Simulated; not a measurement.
# AlP (triplet): PBE0, B3LYP, BHLYP over a scan of the distance Al1–P2, 6-31G

How well do these functionals follow the top wave-function level for AlP (triplet) over a scan of the distance Al1–P2?

Program: an electronic-structure code, Gaussian basis. Level of theory: 6-31G, all electrons in the functionals. These are calculated values, not measurements.

Plan: PBE0, B3LYP, BHLYP, at 1.746 Å; 2.002 Å; 2.208 Å; 2.433 Å; 2.640 Å; 3.060 Å; 3.568 Å; 4.176 Å; 4.903 Å; 6.090 Å; 7.623 Å.

19 further runs of the same task are left out: 1 for a known fault of the program, 11 that didn't finish, 7 set aside as unsound or not needed.

### 1 The system

The geometry derives from a PBE0/def2-TZVP stationary point (not a proven minimum). One bond is set to the value named and the two fragments are kept rigid.

2 atoms, charge 0, spin multiplicity 3.

Atoms are counted from 1 here; the program's logs count them from 0.

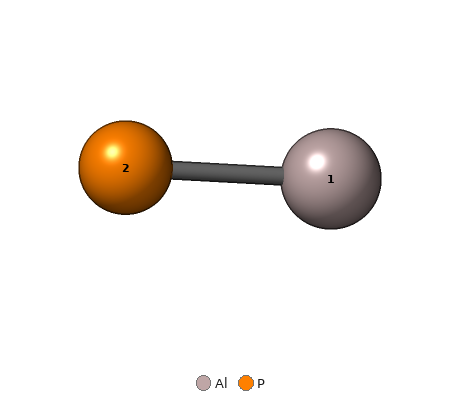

The geometry (aluminium light grey, phosphorus orange); atoms are numbered from 1 in the order of the file.

No dispersion term is added. B3LYP takes the VWN-RPA correlation.

The geometry shown and the zero of energy belong to the point 2.208 Å. The yardstick, FCI, and other wave-function levels (R restricted, U unrestricted, valence and pair active spaces) come from earlier runs.

### 2 PBE0, 1.746 Å

File in.yaml:

```yaml
crystal:
  periodic: [false, false, false]
  atoms:
    - {symbol: Al, position_ang: [0.000000, 0.000000, 0.000000]}
    - {symbol: P, position_ang: [0.000000, 0.000000, 1.746000]}
basis:
  gaussian: {orbitals: 6-31G}
magnetization: {spin_polarized: true, initial_magnetization: 2}
hamiltonian: {xc: {name: PBE0}}
output: {orbitals: {seedname: orbitals}}
```

Launch:

```
$ dft run in.yaml --threads 1 --pin off --events-out ev --progress --plain --max-ram 2393MiB
```

What it wrote, cut to the lines that bear on the results:

```text
Functional definition: PBE0
  name "PBE0"
  cite "Adamo & Barone, J. Chem. Phys. 110, 6158 (1999) doi:10.1063/1.478522"
  cite "Perdew, Burke & Ernzerhof, Phys. Rev. Lett. 77, 3865 (1996) doi:10.1103/PhysRevLett.77.3865"
  parent pbe
[...]
280 factors; integrals over basis functions are off by at most 1.0e-4 eV
[...]
mean field -15871.72116369 eV, -583.2749945265 hartree, gradient 2.0e-5 eV, S^2 2.002170; 1 other end points of the search recorded, 0 dependent functions left out
reference -15871.72118433 eV, -583.2749952849 hartree; 15, 13 occupied and 11, 13 virtual orbitals, 280 factors
Total energy: -15871.72118433 eV, -583.2749952849 hartree
```

It took 0.81 s on 1 thread of Arm Neoverse V1, shared host.

From the report: ⟨S²⟩ of the determinant 2.002 (pure triplet: 2.00).

### 3 PBE0, 2.002 Å

File in.yaml:

```yaml
crystal:
  periodic: [false, false, false]
  atoms:
    - {symbol: Al, position_ang: [0.000000, 0.000000, 0.000000]}
    - {symbol: P, position_ang: [0.000000, 0.000000, 2.002000]}
basis:
  gaussian: {orbitals: 6-31G}
magnetization: {spin_polarized: true, initial_magnetization: 2}
hamiltonian: {xc: {name: PBE0}}
output: {forces: true, orbitals: {seedname: orbitals}}
```

The command is unchanged.

What it wrote, cut to the lines that bear on the results:

```text
Functional definition: PBE0
  name "PBE0"
  cite "Adamo & Barone, J. Chem. Phys. 110, 6158 (1999) doi:10.1063/1.478522"
  cite "Perdew, Burke & Ernzerhof, Phys. Rev. Lett. 77, 3865 (1996) doi:10.1103/PhysRevLett.77.3865"
  parent pbe
[...]
278 factors; integrals over basis functions are off by at most 1.1e-4 eV
[...]
mean field -15874.56680805 eV, -583.3795700279 hartree, gradient 6.6e-6 eV, S^2 2.004317; 1 other end points of the search recorded, 0 dependent functions left out
[...]
reference -15874.56682888 eV, -583.3795707935 hartree; 15, 13 occupied and 11, 13 virtual orbitals, 278 factors
Total energy: -15874.56682888 eV, -583.3795707935 hartree
Atom 0 at     0.000000     0.000000     0.000000 Å, force     0.000000    -0.000000    -5.557332 eV/Å
Atom 1 at     0.000000     0.000000     2.002000 Å, force    -0.000000     0.000000     5.557332 eV/Å
Dipole moment:    -0.000000     0.000000    -0.497849 e Å
```

It took 1.1 s on 1 thread of Arm Neoverse V1, shared host.

From the report: ⟨S²⟩ of the determinant 2.004 (pure triplet: 2.00).

### 4 PBE0, 2.208 Å

Changes to in.yaml since step 3:

```diff
@@ -4,3 +4,3 @@
     - {symbol: Al, position_ang: [0.000000, 0.000000, 0.000000]}
-    - {symbol: P, position_ang: [0.000000, 0.000000, 2.002000]}
+    - {symbol: P, position_ang: [0.000000, 0.000000, 2.208000]}
 basis:
```

Same command.

What it wrote, cut to the lines that bear on the results:

```text
Functional definition: PBE0
  name "PBE0"
  cite "Adamo & Barone, J. Chem. Phys. 110, 6158 (1999) doi:10.1063/1.478522"
  cite "Perdew, Burke & Ernzerhof, Phys. Rev. Lett. 77, 3865 (1996) doi:10.1103/PhysRevLett.77.3865"
  parent pbe
[...]
278 factors; integrals over basis functions are off by at most 1.1e-4 eV
[...]
mean field -15875.18747832 eV, -583.4023792397 hartree, gradient 5.7e-6 eV, S^2 2.010109; 1 other end points of the search recorded, 0 dependent functions left out
[...]
reference -15875.18749933 eV, -583.4023800117 hartree; 15, 13 occupied and 11, 13 virtual orbitals, 278 factors
Total energy: -15875.18749933 eV, -583.4023800117 hartree
Atom 0 at     0.000000     0.000000     0.000000 Å, force    -0.000000     0.000000    -1.059084 eV/Å
Atom 1 at     0.000000     0.000000     2.208000 Å, force     0.000000     0.000000     1.059084 eV/Å
Dipole moment:     0.000000    -0.000000    -0.555163 e Å
```

It took 1.1 s on 1 thread of Arm Neoverse V1, shared host.

From the report: ⟨S²⟩ of the determinant 2.010 (pure triplet: 2.00).

### 5 PBE0, 2.433 Å

File in.yaml:

```yaml
crystal:
  periodic: [false, false, false]
  atoms:
    - {symbol: Al, position_ang: [0.000000, 0.000000, 0.000000]}
    - {symbol: P, position_ang: [0.000000, 0.000000, 2.433000]}
basis:
  gaussian: {orbitals: 6-31G}
magnetization: {spin_polarized: true, initial_magnetization: 2}
hamiltonian: {xc: {name: PBE0}}
output: {orbitals: {seedname: orbitals}}
```

The command is unchanged.

What it wrote, cut to the lines that bear on the results:

```text
Functional definition: PBE0
  name "PBE0"
  cite "Adamo & Barone, J. Chem. Phys. 110, 6158 (1999) doi:10.1063/1.478522"
  cite "Perdew, Burke & Ernzerhof, Phys. Rev. Lett. 77, 3865 (1996) doi:10.1103/PhysRevLett.77.3865"
  parent pbe
[...]
278 factors; integrals over basis functions are off by at most 1.1e-4 eV
[...]
mean field -15875.28584180 eV, -583.4059940310 hartree, gradient 3.2e-6 eV, S^2 2.004762; 5 other end points of the search recorded, 0 dependent functions left out
reference -15875.28586395 eV, -583.4059948448 hartree; 15, 13 occupied and 11, 13 virtual orbitals, 278 factors
Total energy: -15875.28586395 eV, -583.4059948448 hartree
```

Run time: 2.5 s. Hardware: 1 thread of Arm Neoverse V1, shared host.

From the report: ⟨S²⟩ of the determinant 2.005 (pure triplet: 2.00).

From 2.208 Å: -9.5 kJ/mol.

### 6 PBE0, 2.640 Å

Changes to in.yaml since step 5:

```diff
@@ -4,3 +4,3 @@
     - {symbol: Al, position_ang: [0.000000, 0.000000, 0.000000]}
-    - {symbol: P, position_ang: [0.000000, 0.000000, 2.433000]}
+    - {symbol: P, position_ang: [0.000000, 0.000000, 2.640000]}
 basis:
```

The command is unchanged.

What it wrote, cut to the lines that bear on the results:

```text
Functional definition: PBE0
  name "PBE0"
  cite "Adamo & Barone, J. Chem. Phys. 110, 6158 (1999) doi:10.1063/1.478522"
  cite "Perdew, Burke & Ernzerhof, Phys. Rev. Lett. 77, 3865 (1996) doi:10.1103/PhysRevLett.77.3865"
  parent pbe
[...]
278 factors; integrals over basis functions are off by at most 1.1e-4 eV
[...]
mean field -15875.29460283 eV, -583.4063159927 hartree, gradient 4.2e-6 eV, S^2 2.008094; 3 other end points of the search recorded, 0 dependent functions left out
reference -15875.29462565 eV, -583.4063168314 hartree; 15, 13 occupied and 11, 13 virtual orbitals, 278 factors
Total energy: -15875.29462565 eV, -583.4063168314 hartree
```

Run time: 1.8 s. Hardware: 1 thread of Arm Neoverse V1, shared host.

From the report: ⟨S²⟩ of the determinant 2.008 (pure triplet: 2.00).

From 2.208 Å: -10.3 kJ/mol.

The fields below are evaluated on a grid from the run's orbitals.

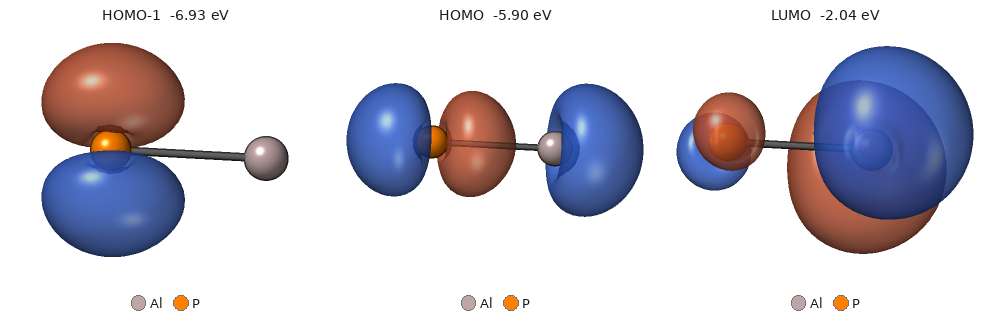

PBE0/6-31G orbitals (alpha spin) near the gap, drawn at the value that encloses 70 % of each; the two colours are the two signs.

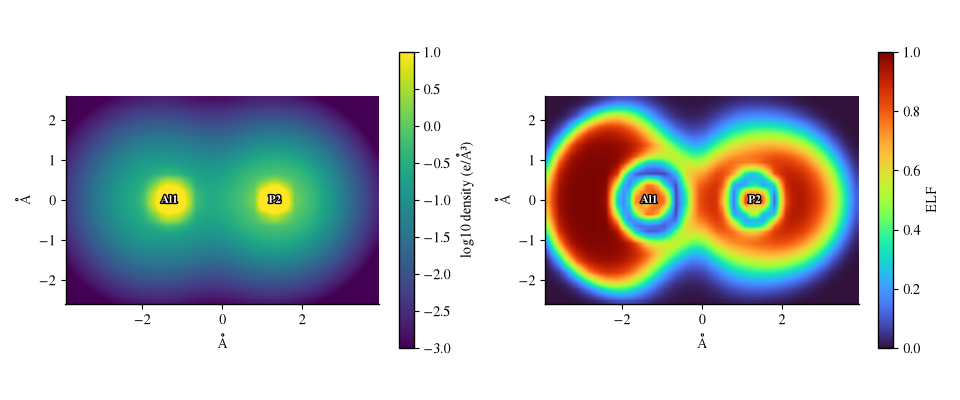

Density (left) and ELF (right) in a plane through or near 2 of the atoms.

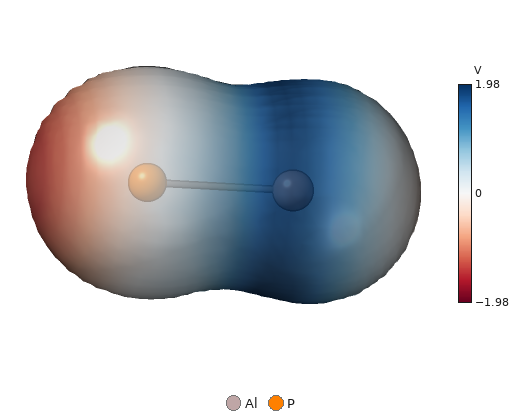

Electrostatic potential on the surface of density 0.002 e/bohr³; red is low, blue high. It runs from -1.32 V near P2 to 1.98 V near Al1.

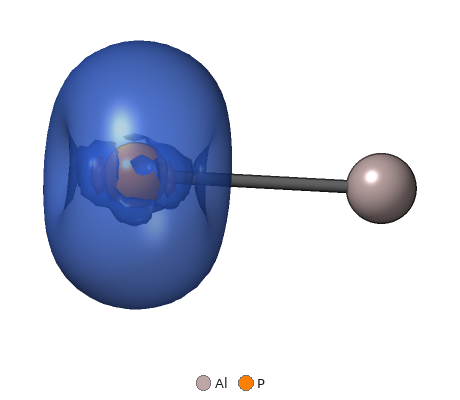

Spin density at ±0.07 e/Å³ (alpha excess blue, beta excess red).

### 7 PBE0, 3.060 Å

File in.yaml:

```yaml
crystal:
  periodic: [false, false, false]
  atoms:
    - {symbol: Al, position_ang: [0.000000, 0.000000, 0.000000]}
    - {symbol: P, position_ang: [0.000000, 0.000000, 3.060000]}
basis:
  gaussian: {orbitals: 6-31G}
magnetization: {spin_polarized: true, initial_magnetization: 2}
hamiltonian: {xc: {name: PBE0}}
output: {forces: true, orbitals: {seedname: orbitals}}
```

Same command.

What it wrote, cut to the lines that bear on the results:

```text
Functional definition: PBE0
  name "PBE0"
  cite "Adamo & Barone, J. Chem. Phys. 110, 6158 (1999) doi:10.1063/1.478522"
  cite "Perdew, Burke & Ernzerhof, Phys. Rev. Lett. 77, 3865 (1996) doi:10.1103/PhysRevLett.77.3865"
  parent pbe
[...]
278 factors; integrals over basis functions are off by at most 1.2e-4 eV
[...]
mean field -15874.86419292 eV, -583.3904987204 hartree, gradient 1.7e-5 eV, S^2 2.038270; 3 other end points of the search recorded, 0 dependent functions left out
[...]
reference -15874.86421607 eV, -583.3904995713 hartree; 15, 13 occupied and 11, 13 virtual orbitals, 278 factors
Total energy: -15874.86421607 eV, -583.3904995713 hartree
Atom 0 at     0.000000     0.000000     0.000000 Å, force     0.000000     0.000000     1.290426 eV/Å
Atom 1 at     0.000000     0.000000     3.060000 Å, force    -0.000000    -0.000000    -1.290426 eV/Å
Dipole moment:     0.000000    -0.000000    -0.756158 e Å
```

It took 1 s on 1 thread of Arm Neoverse V1, shared host.

From the report: ⟨S²⟩ of the determinant 2.038 (pure triplet: 2.00).

From 2.208 Å: +31.2 kJ/mol.

### 8 PBE0, 3.568 Å

File in.yaml:

```yaml
crystal:
  periodic: [false, false, false]
  atoms:
    - {symbol: Al, position_ang: [0.000000, 0.000000, 0.000000]}
    - {symbol: P, position_ang: [0.000000, 0.000000, 3.568000]}
basis:
  gaussian: {orbitals: 6-31G}
magnetization: {spin_polarized: true, initial_magnetization: 2}
hamiltonian: {xc: {name: PBE0}}
output: {orbitals: {seedname: orbitals}}
```

Same command.

What it wrote, cut to the lines that bear on the results:

```text
Functional definition: PBE0
  name "PBE0"
  cite "Adamo & Barone, J. Chem. Phys. 110, 6158 (1999) doi:10.1063/1.478522"
  cite "Perdew, Burke & Ernzerhof, Phys. Rev. Lett. 77, 3865 (1996) doi:10.1103/PhysRevLett.77.3865"
  parent pbe
[...]
278 factors; integrals over basis functions are off by at most 1.3e-4 eV
[...]
mean field -15874.25131659 eV, -583.3679759305 hartree, gradient 9.7e-6 eV, S^2 2.284257; 5 other end points of the search recorded, 0 dependent functions left out
reference -15874.25134092 eV, -583.3679768247 hartree; 15, 13 occupied and 11, 13 virtual orbitals, 278 factors
Total energy: -15874.25134092 eV, -583.3679768247 hartree
```

Run time: 1 s. Hardware: 1 thread of Arm Neoverse V1, shared host.

From the report: ⟨S²⟩ of the determinant 2.284 (pure triplet: 2.00).

From 2.208 Å: +90.3 kJ/mol.

The fields below are evaluated on a grid from the run's orbitals.

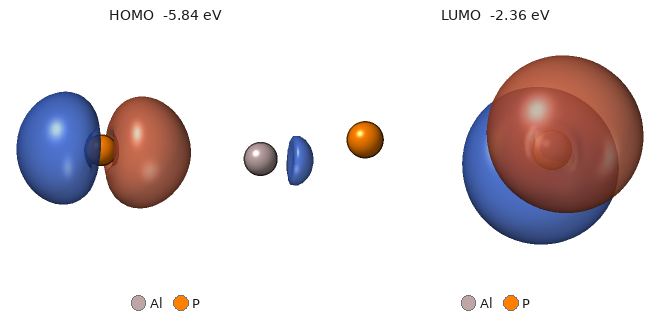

PBE0/6-31G orbitals (alpha spin) near the gap, drawn at the value that encloses 70 % of each; the two colours are the two signs.

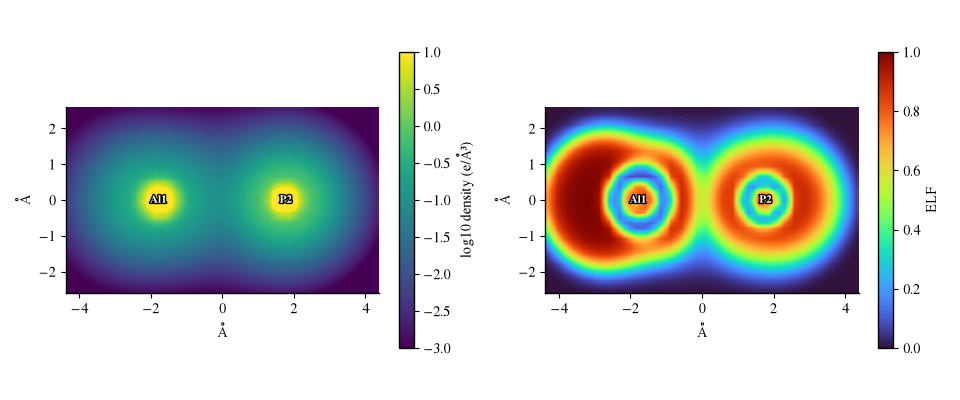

Density (left) and ELF (right) in a plane through or near 2 of the atoms.

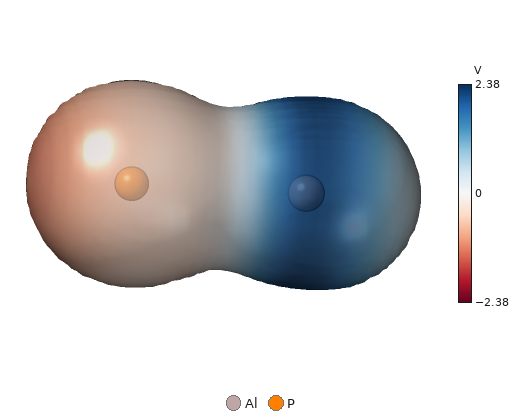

The potential that a unit positive charge feels on the 0.002 e/bohr³ surface, from -1.15 V near P2 to 2.38 V near Al1.

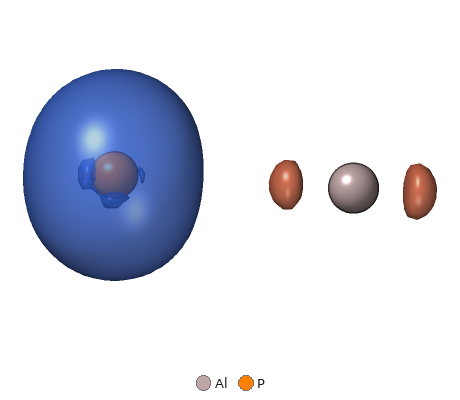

Spin density at ±0.05 e/Å³ (alpha excess blue, beta excess red).

### 9 PBE0, 4.176 Å

File in.yaml:

```yaml
crystal:
  periodic: [false, false, false]
  atoms:
    - {symbol: Al, position_ang: [0.000000, 0.000000, 0.000000]}
    - {symbol: P, position_ang: [0.000000, 0.000000, 4.176000]}
basis:
  gaussian: {orbitals: 6-31G}
magnetization: {spin_polarized: true, initial_magnetization: 2}
hamiltonian: {xc: {name: PBE0}}
output: {forces: true, orbitals: {seedname: orbitals}}
```

Launched as before.

What it wrote, cut to the lines that bear on the results:

```text
Functional definition: PBE0
  name "PBE0"
  cite "Adamo & Barone, J. Chem. Phys. 110, 6158 (1999) doi:10.1063/1.478522"
  cite "Perdew, Burke & Ernzerhof, Phys. Rev. Lett. 77, 3865 (1996) doi:10.1103/PhysRevLett.77.3865"
  parent pbe
[...]
278 factors; integrals over basis functions are off by at most 1.3e-4 eV
[...]
mean field -15873.82720476 eV, -583.3523901086 hartree, gradient 3.0e-6 eV, S^2 2.666515; 6 other end points of the search recorded, 0 dependent functions left out
[...]
reference -15873.82723055 eV, -583.3523910560 hartree; 15, 13 occupied and 11, 13 virtual orbitals, 278 factors
Total energy: -15873.82723055 eV, -583.3523910560 hartree
Atom 0 at     0.000000     0.000000     0.000000 Å, force    -0.000000    -0.000000     0.460113 eV/Å
Atom 1 at     0.000000     0.000000     4.176000 Å, force     0.000000     0.000000    -0.460113 eV/Å
Dipole moment:     0.000000     0.000000    -0.676077 e Å
```

It took 1.9 s on 1 thread of Arm Neoverse V1, shared host.

From the report: ⟨S²⟩ of the determinant 2.667 (pure triplet: 2.00). The determinant is far from a pure spin state, so its energy mixes those of several spin states (harmless only where they are near-degenerate, as at dissociation).

From 2.208 Å: +131.2 kJ/mol.

### 10 PBE0, 4.903 Å

Changes to in.yaml since step 9:

```diff
@@ -4,3 +4,3 @@
     - {symbol: Al, position_ang: [0.000000, 0.000000, 0.000000]}
-    - {symbol: P, position_ang: [0.000000, 0.000000, 4.176000]}
+    - {symbol: P, position_ang: [0.000000, 0.000000, 4.903000]}
 basis:
```

Launched as before.

What it wrote, cut to the lines that bear on the results:

```text
Functional definition: PBE0
  name "PBE0"
  cite "Adamo & Barone, J. Chem. Phys. 110, 6158 (1999) doi:10.1063/1.478522"
  cite "Perdew, Burke & Ernzerhof, Phys. Rev. Lett. 77, 3865 (1996) doi:10.1103/PhysRevLett.77.3865"
  parent pbe
[...]
278 factors; integrals over basis functions are off by at most 2.5e-4 eV
[...]
mean field -15873.61135785 eV, -583.3444578809 hartree, gradient 3.1e-8 eV, S^2 2.873332; 7 other end points of the search recorded, 0 dependent functions left out
[...]
reference -15873.61138505 eV, -583.3444588805 hartree; 15, 13 occupied and 11, 13 virtual orbitals, 278 factors
Total energy: -15873.61138505 eV, -583.3444588805 hartree
Atom 0 at     0.000000     0.000000     0.000000 Å, force     0.000000     0.000000     0.175850 eV/Å
Atom 1 at     0.000000     0.000000     4.903000 Å, force    -0.000000    -0.000000    -0.175850 eV/Å
Dipole moment:    -0.000000    -0.000000    -0.405516 e Å
```

It took 4.2 s on 1 thread of Arm Neoverse V1, shared host.

From the report: ⟨S²⟩ of the determinant 2.873 (pure triplet: 2.00). The determinant is far from a pure spin state, so its energy mixes those of several spin states (harmless only where they are near-degenerate, as at dissociation).

From 2.208 Å: +152.1 kJ/mol.

### 11 PBE0, 6.090 Å

Changes to in.yaml since step 10:

```diff
@@ -4,3 +4,3 @@
     - {symbol: Al, position_ang: [0.000000, 0.000000, 0.000000]}
-    - {symbol: P, position_ang: [0.000000, 0.000000, 4.903000]}
+    - {symbol: P, position_ang: [0.000000, 0.000000, 6.090000]}
 basis:
```

Same command.

What it wrote, cut to the lines that bear on the results:

```text
Functional definition: PBE0
  name "PBE0"
  cite "Adamo & Barone, J. Chem. Phys. 110, 6158 (1999) doi:10.1063/1.478522"
  cite "Perdew, Burke & Ernzerhof, Phys. Rev. Lett. 77, 3865 (1996) doi:10.1103/PhysRevLett.77.3865"
  parent pbe
[...]
278 factors; integrals over basis functions are off by at most 3.4e-4 eV
[...]
mean field -15873.51234951 eV, -583.3408193914 hartree, gradient 9.1e-9 eV, S^2 2.981299; 6 other end points of the search recorded, 0 dependent functions left out
[...]
reference -15873.51237866 eV, -583.3408204625 hartree; 15, 13 occupied and 11, 13 virtual orbitals, 278 factors
Total energy: -15873.51237866 eV, -583.3408204625 hartree
Atom 0 at     0.000000     0.000000     0.000000 Å, force     0.000000     0.000000     0.028239 eV/Å
Atom 1 at     0.000000     0.000000     6.090000 Å, force     0.000000    -0.000000    -0.028239 eV/Å
Dipole moment:     0.000000     0.000000    -0.096410 e Å
```

Wall time 7 s (1 thread of Arm Neoverse V1, shared host).

From the report: ⟨S²⟩ of the determinant 2.981 (pure triplet: 2.00). The determinant is far from a pure spin state, so its energy mixes those of several spin states (harmless only where they are near-degenerate, as at dissociation).

From 2.208 Å: +161.6 kJ/mol.

(Part 1 of 3 ends here.)
